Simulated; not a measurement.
# Cl on a Be(100) slab cut from the P6_3/mmc phase: a line through an energy map

Computed with an electronic-structure code (DFT PBE, scalar-relativistic, plane waves, PAW, unless a step's input says otherwise).

### Step 1. The system as given

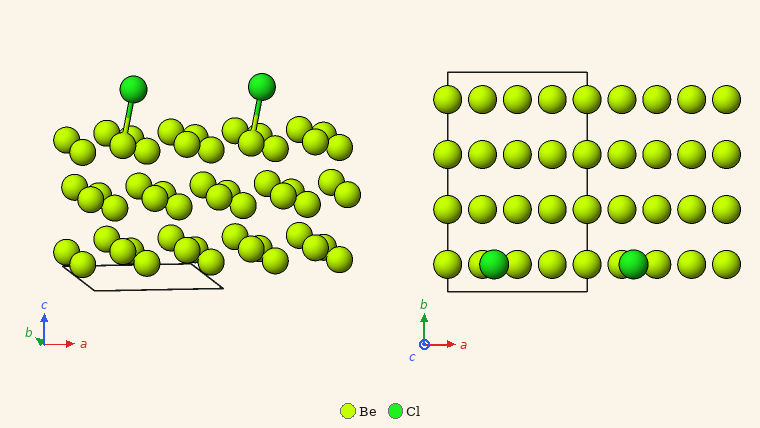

Start, viewed from the side (left, normal up) and from above (right); beryllium green, chlorine green; 2×1 surface cells, with atoms on the cell's edges repeated; the outline under the slab is one cell, and the vacuum is left out.

Structure file:

```
CELL_PARAMETERS angstrom
4.52544 0.00000 0.00000
0.00000 7.13362 0.00000
0.00000 0.00000 19.86855
ATOMIC_POSITIONS crystal
Be 0.00000 0.37500 0.20132
Be 0.00000 0.87500 0.20132
Be 0.50000 0.37500 0.20132
Be 0.50000 0.87500 0.20132
Be 0.25000 0.12500 0.23420
Be 0.25000 0.62500 0.23420
Be 0.75000 0.12500 0.23420
Be 0.75000 0.62500 0.23420
Be 0.25000 0.37500 0.29995
Be 0.25000 0.87500 0.29995
Be 0.75000 0.37500 0.29995
Be 0.75000 0.87500 0.29995
Be 0.00000 0.12500 0.32684
Be 0.00000 0.62500 0.32684
Be 0.50000 0.12500 0.32684
Be 0.50000 0.62500 0.32684
Be 0.00000 0.37500 0.39931
Be 0.00000 0.87500 0.39931
Be 0.50000 0.37500 0.39931
Be 0.50000 0.87500 0.39931
Be 0.25000 0.12500 0.42120
Be 0.25000 0.62500 0.42120
Be 0.75000 0.12500 0.42120
Be 0.75000 0.62500 0.42120
Cl 0.33333 0.12500 0.51992
```

This is the start of the line's first point, built on a substrate relaxed beforehand with the same method.

### Step 2. What is varied

Atoms count from 1 in the order of the input.

Cl is moved over the surface cell; relaxed at each place: the height of the adsorbate's atoms; substrate rigid; the origin of the map has the adsorbate above Be21.

First coordinate, position of Cl25 along the first surface vector, from above Be21: 6 values from 0.000 to 0.833, periodic. Second coordinate, position of Cl25 along the second surface vector, from above Be21: 8 values from 0.000 to 0.875, periodic.

Relaxed at each point: the height of the adsorbate's atoms; substrate rigid. Points are written as (first, second).

The two vectors of the plane (Å): (2.263, 0.000, 0.000); (0.000, 3.567, 0.000).

### Step 3. The run at (1/6, 0/8) of the map's two axes

The input, input.yaml:

```yaml
crystal:
  lattice:
    - [4.5254381414, 0.0, 0.0]
    - [0.0, 7.1336190818, 0.0]
    - [0.0, 0.0, 19.8685529777]
  atoms:
    - { symbol: Be, position: [0.0, 0.375, 0.2013231665] }
    - { symbol: Be, position: [0.0, 0.875, 0.2013231665] }
    - { symbol: Be, position: [0.5, 0.375, 0.2013231665] }
    - { symbol: Be, position: [0.5, 0.875, 0.2013231665] }
    - { symbol: Be, position: [0.25, 0.125, 0.2341987732] }
    - { symbol: Be, position: [0.25, 0.625, 0.2341987732] }
    - { symbol: Be, position: [0.75, 0.125, 0.2341987732] }
    - { symbol: Be, position: [0.75, 0.625, 0.2341987732] }
    - { symbol: Be, position: [0.25, 0.375, 0.2999499865] }
    - { symbol: Be, position: [0.25, 0.875, 0.2999499865] }
    - { symbol: Be, position: [0.75, 0.375, 0.2999499865] }
    - { symbol: Be, position: [0.75, 0.875, 0.2999499865] }
    - { symbol: Be, position: [0.0, 0.125, 0.3268353583] }
    - { symbol: Be, position: [0.0, 0.625, 0.3268353583] }
    - { symbol: Be, position: [0.5, 0.125, 0.3268353583] }
    - { symbol: Be, position: [0.5, 0.625, 0.3268353583] }
    - { symbol: Be, position: [0.0, 0.375, 0.3993099146] }
    - { symbol: Be, position: [0.0, 0.875, 0.3993099146] }
    - { symbol: Be, position: [0.5, 0.375, 0.3993099146] }
    - { symbol: Be, position: [0.5, 0.875, 0.3993099146] }
    - { symbol: Be, position: [0.25, 0.125, 0.4211958962] }
    - { symbol: Be, position: [0.25, 0.625, 0.4211958962] }
    - { symbol: Be, position: [0.75, 0.125, 0.4211958962] }
    - { symbol: Be, position: [0.75, 0.625, 0.4211958962] }
    - { symbol: Cl, position: [0.3333333333, 0.125, 0.5199152615] }
basis:
  ecutwfc: 420
kpoints:
  mp_grid: { grid: [6, 4, 1] }
hamiltonian:
  xc: pbe
scf:
  occupations: { method: gaussian, width: 0.1 }
output:
  forces: true
  eigenvalues: true
relax:
  adjacent_minimum: "off"
  f_tol: 0.025
  max_steps: 16
  constraints:
    - { sites: [0, 1, 2, 3, 4, 5, 6, 7, 8, 9, 10, 11, 12, 13, 14, 15, 16, 17, 18, 19, 20, 21, 22, 23] }
    - { sites: [24], fix: xy }
efield:
  axis: 3
  dipole_correction: true
  ramp_width: 0.04
```

Run with:

```
dft run input.yaml --threads 4 --pin off --max-ram 12288MiB --backend cpu --events-out ev --progress --plain --runs-dir out
```

**Question.** How long does this run take on 4 threads of Arm Neoverse V1, shared host, and how much memory does it need?

About 29 s, with a peak of 1.2 GiB.
